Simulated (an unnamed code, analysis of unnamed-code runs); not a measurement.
# Charge state 0 of V_S in Al2ZnS4 (Fd-3m), part 2 of 2

Wanted: the geometry of V_S at charge 0 in Al2ZnS4 (Fd-3m), and the states that it brings. We take a cell of 56 host atoms with 1 S taken out.

unnamed code; plane-wave PAW DFT, PBEsol; relaxation and single points of a defect supercell.

So far: Set-up; Geometry, PBEsol.

### Step 3. Single point

Level of this step: plane-wave PAW DFT, PBEsol; single point of a neutral defect supercell on the structure relaxed with PBEsol; PAW set soft_1 (unnamed code).

Defect states can disperse in a cell of this size, so the energy is taken again at a 2×2×2 shifted mesh, on the relaxed structure. This run also reports how far each state near the gap is spread.

The sampling is now a 2×2×2 shifted mesh.

Contents of q0.point/input.yaml:

```yaml
crystal:
  checkpoint: "../q0.relax_smeared.run"
  host: checkpoint
basis:
  ecutwfc: 420
  xc_grid: 2
hamiltonian:
  xc: pbesol
  pseudopotentials: { kind: paw, paw: { folder: soft_1 }, xc_functional: pbe }
kpoints:
  mp_grid: { grid: [2, 2, 2], shift: [0.5, 0.5, 0.5] }
scf:
  occupations: { method: fermi_dirac, width: 0.01 }
  max_iter: 80
output:
  forces: true
  eigenvalues: true
  charged_corrections:
    epsilon: 6.54
    static_epsilon: 11.03
    defect_position: [0.384074, 0.615926, 0.615926]
  eigenstates: { localisation: true }
  populations: true
  band_densities: [{ bands: [v1, v1] }, { bands: [c1, c1] }]
  write_density: true
  write_potential: true
  volumetric_format: npy
checkpoint:
  read: "../q0.relax_smeared.run"
  write: "../q0.point.run"
  compress: false
  write_wavefunctions: false
  write_every: 100000
```

On the command line:

```console
dft run input.yaml --threads 4 --pin off --max-ram 11304MiB --backend cpu --events-out ev --progress --plain --runs-dir out
```

Numbers of over 12 decimals in the logs are rounded to 6 here.

The log of the run:

```text
[...]
crystal.checkpoint: the structure is that of <dir>, a `relax` run, at its step 9: its result, under pbesol at a charge of 0 e; 55 atoms read, 0 with a starting moment; crystal.structure_sha256 for this input is
[...]
Crystal: 55 atoms, lattice volume = 992.076 Å³
Basis set: ecut = 420 eV, 19381 PW (Γ), exchange–correlation on 144×144×144 points (8 copies of the dense FFT grid, shifted against one another)
Bands: 220, of which v1, the nominal top of the filled ones, is band 165 counted from 1 (164 counted from 0)
Symmetry: 1 space group operations
[...]
k-points: 4 of 8 (time reversal used)
[...]
Stability of the state it starts from, as read at its close in the unpolarized treatment: not read negative (Ritz values of 1 − χ₀K, real part plus size of imaginary part, from 1.1 to 1.6, by its mixing steps under no symmetry)
[...]
iter 1 solved again at ethr=1.36e-5 eV; its pass at ethr=3.10e-3 eV (dr2=4.49e-2 eV) is discarded
[...]
SCF iter   9: F=-62127.927918 eV  HF=-62127.927918 eV  |F-HF|=1.34e-8  |Δ(HF+E_count)|=   5.73e-8  Δρ=1.64e-6  dr2=1.93e-8  ethr=3.03e-11  ⟨swp⟩=10.5  Hψ=5775  notcnv=0
SCF 1 converged in 9 iterations: F = -62127.927918 eV  dr2 = 1.93e-8
[...]
SCF converged after 9 iterations
Free energy (F): -62127.927918 eV
[...]
Internal energy: -62127.927918 eV  (E = F + TS)
E sigma→0 (E₀):  -62127.927918 eV
Fermi energy:    7.687520 eV
[...]
--- Forces (eV/Å), atoms counted from 1 ---
  atom   1  Al    -0.01661284     0.06106292     0.01748471
  atom   2  Al    -0.01362304     0.01805186     0.00095933
  [... 3 atoms left out ...]
  atom   6  Al    -0.01643979     0.01637578     0.06124872
  [... 5 atoms left out ...]
  atom  12  Al    -0.06203059     0.01616961     0.01684078
  [... 5 atoms left out ...]
  atom  18  Zn     0.09189504    -0.09270571    -0.09380263
  [... 9 atoms left out ...]
  atom  28  S      0.00908578    -0.01610930     0.03359830
  [... 3 atoms left out ...]
  atom  32  S      0.06620749    -0.02754956    -0.02706112
  [... 7 atoms left out ...]
  atom  40  S     -0.03248202    -0.01625414    -0.00942327
  [... 4 atoms left out ...]
  atom  45  S     -0.03319435    -0.00965722    -0.01550860
  [... 4 atoms left out ...]
  atom  50  S      0.02595689    -0.02572712    -0.06657395
  [... 4 atoms left out ...]
  atom  55  S      0.02599538    -0.06576233    -0.02684676
  max |Σ_I F_I| component: 1.61e-5 eV/Å
--- Band table (eV) ---
[...]
[... further k-points left out ...]
--- Löwdin populations: 55 sites ---
  site symbol       q [e]
     0     Al      2.6331
     1     Al      2.5574
  [... 3 atoms left out ...]
     5     Al      2.6331
  [... 5 atoms left out ...]
    11     Al      2.6335
  [... 5 atoms left out ...]
    17     Zn     11.1810
  [... 9 atoms left out ...]
    27      S      6.4393
  [... 3 atoms left out ...]
    31      S      6.4096
  [... 7 atoms left out ...]
    39      S      6.4393
  [... 4 atoms left out ...]
    44      S      6.4393
  [... 4 atoms left out ...]
    49      S      6.4097
  [... 4 atoms left out ...]
    54      S      6.4097
  spilling = 0.010072 (of n_electrons = 330.000000)
--- Band densities, each state counted as filled ---
  window                                       electrons  max residual (eV)  cut levels
  bands: [v1, v1]                               2.000000             1.3e-9           0
  bands: [c1, c1]                               2.000000             3.5e-4           0
```

The job ended after 91 s (4 threads of Arm Neoverse V2, shared host; peak memory 3.9 GiB).

Under PBEsol at a 2×2×2 shifted mesh the largest force component on this structure is 0.09 eV/Å.

From eigenstates.tsv, first k-point; energies on the run's zero. The participation number counts the atoms that a state is spread over, of 55; bands count from 0.

```
spin  band  energy (eV)  occupation  participation  largest share on  share
both   159        5.705        2.00           23.3               S31   0.11
both   160        5.714        2.00           30.3               S38   0.07
both   161        5.817        2.00           32.0               S49   0.05
both   162        5.846        2.00           35.7               S25   0.05
both   163        5.898        2.00           30.8               S49   0.07
both   164        6.638        2.00            7.3              Zn18   0.35
both   165        8.740        0.00           40.7              Al12   0.06
both   166        8.880        0.00           35.7              Zn18   0.08
both   167        8.948        0.00           38.5               Al1   0.06
both   168        9.252        0.00           37.6              Zn18   0.07
both   169        9.346        0.00           16.7              Al12   0.17
```

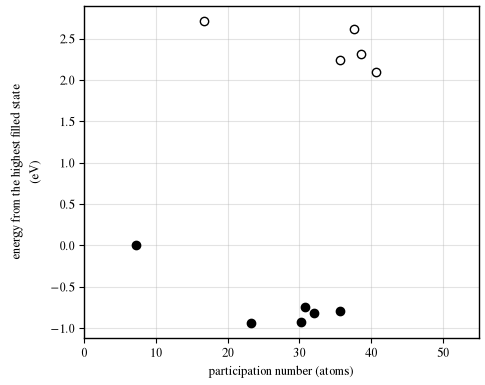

States next to the filling edge at the first k-point: energy against spread. Filled marks are occupied, open marks empty.

Under PBEsol at the first k-point of a 2×2×2 shifted mesh, the highest filled state is spread over 7 of 55 atoms, and the lowest empty one, 2.10 eV above it, is spread over 41 of 55 atoms.

Löwdin populations of the atoms near the centre, and their excess over far atoms of the same element, which can also hold differences between inequivalent host sites (the log counts sites from 0):

```csv
atom,distance from the centre (Å),electrons,excess
Zn18,1.36,11.181,0.482
Al1,2.47,2.633,0.074
Al6,2.48,2.633,0.074
Al12,2.48,2.634,0.074
S32,3.16,6.410,-0.030
S50,3.16,6.410,-0.030
S55,3.16,6.410,-0.030
S40,3.52,6.439,-0.001
```

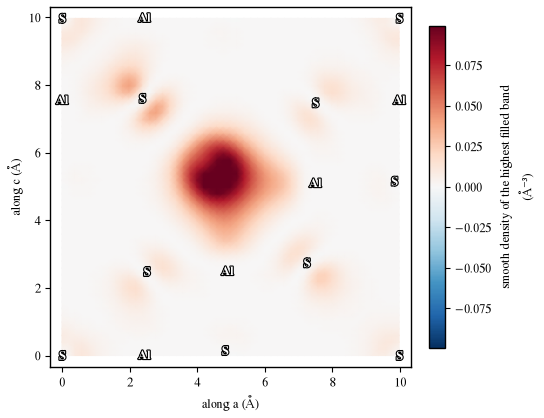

Smooth density of the highest filled band in the ac plane at fractional y = 0.616, through the centre, with atoms of Al and S within 0.45 Å of it.

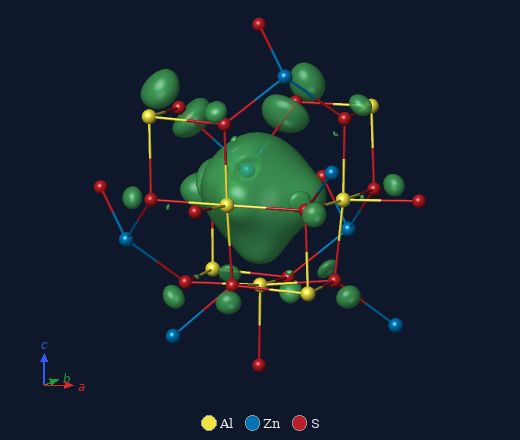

Surface of smooth density of the highest filled band = 0.015 Å⁻³, which holds about 50 % of the integral of its size. Atoms within 5.5 Å of the centre are drawn.

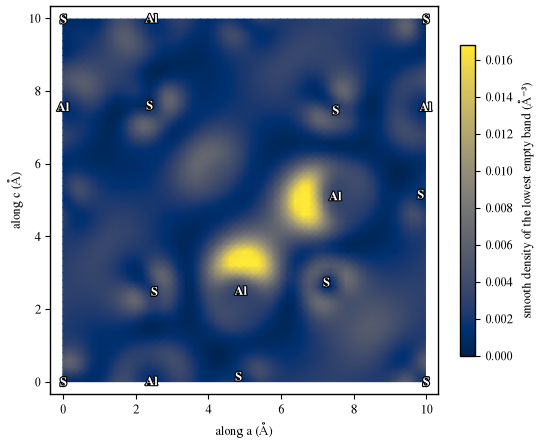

Smooth density of the lowest empty band in the ac plane at fractional y = 0.616, through the centre, with atoms of Al and S within 0.45 Å of it.

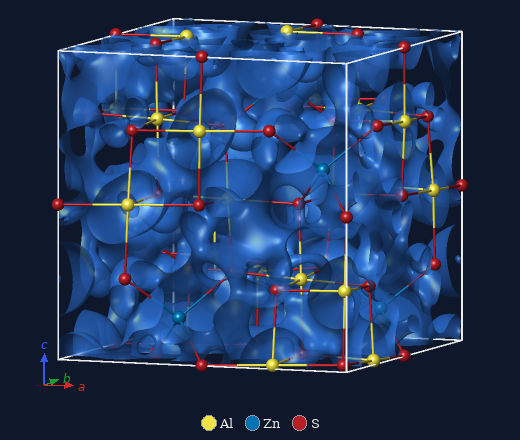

Surface of smooth density of the lowest empty band = 0.002 Å⁻³, which holds about 70 % of the integral of its size. Bonds to atoms that aren't drawn are left out.

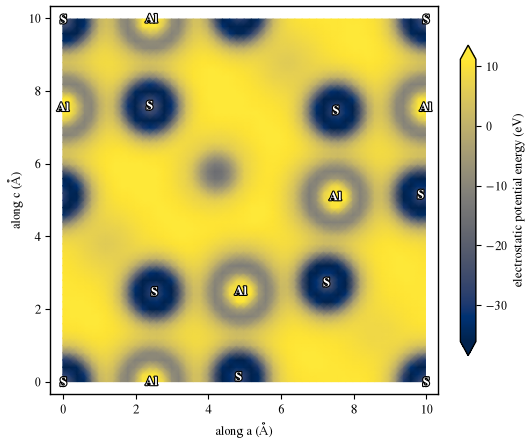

Electrostatic potential energy in the ac plane at fractional y = 0.616, through the centre, with atoms of Al and S within 0.45 Å of it. With pseudopotentials it is smooth inside the atoms' cores, unlike the true potential.

### Step 4. What came out

* charge: 0
* total moment: none, the run has no spin polarisation
* energy gained in the first finished relaxation of this state as set up: 1.17 eV, from the randomly displaced start
* largest displacement from the ideal sites: 0.96 Å
* atoms nearest to the centre: Zn 1.36, Al 2.47, Al 2.48, Al 2.48, S 3.16, S 3.16, S 3.16 Å
* highest filled state at the first k-point: spread over 7 of 55 atoms
* lowest empty state at the first k-point: 2.10 eV above it, spread over 41 of 55 atoms

In words: At charge 0 the cell relaxes by 1.17 eV from its start (a figure that depends in part on that start) in its first finished relaxation; after the last one (PBEsol) atoms stand up to 0.96 Å from the ideal sites; at the first k-point the highest filled state is spread over 7 of 55 atoms and the lowest empty one lies 2.10 eV above it. place-levels (PBEsol) holds charge 0 at 0 μB, and puts (+1/0) at 1.20 eV (no change of the lowest state) above the valence top, with a gap of 2.37 eV. The energy fell by 1.170 eV from the randomly displaced start; against the sites as typed, Zn18 ends farthest off, by 0.96 Å, once the mean shift is taken out. What this leaves open: PBEsol makes the gap too small and tends to spread out bound carriers.

[Logs are printed without paths, hosts, clocks, repeated set-up lines and the standing remarks that a program may print on its own settings, such as how far it seeks lower states.]

[Hosts, paths, dates, database ids (printed as entryN), source tags and the programs' standing remarks are cut or masked in the printed files.]

[A defect's name tells the site on which it was built; relaxed atoms can leave that site.]

[For some hosts the program warned that the k-mesh of the response run may be too coarse for force constants and the static dielectric constant; such warnings are not shown here.]
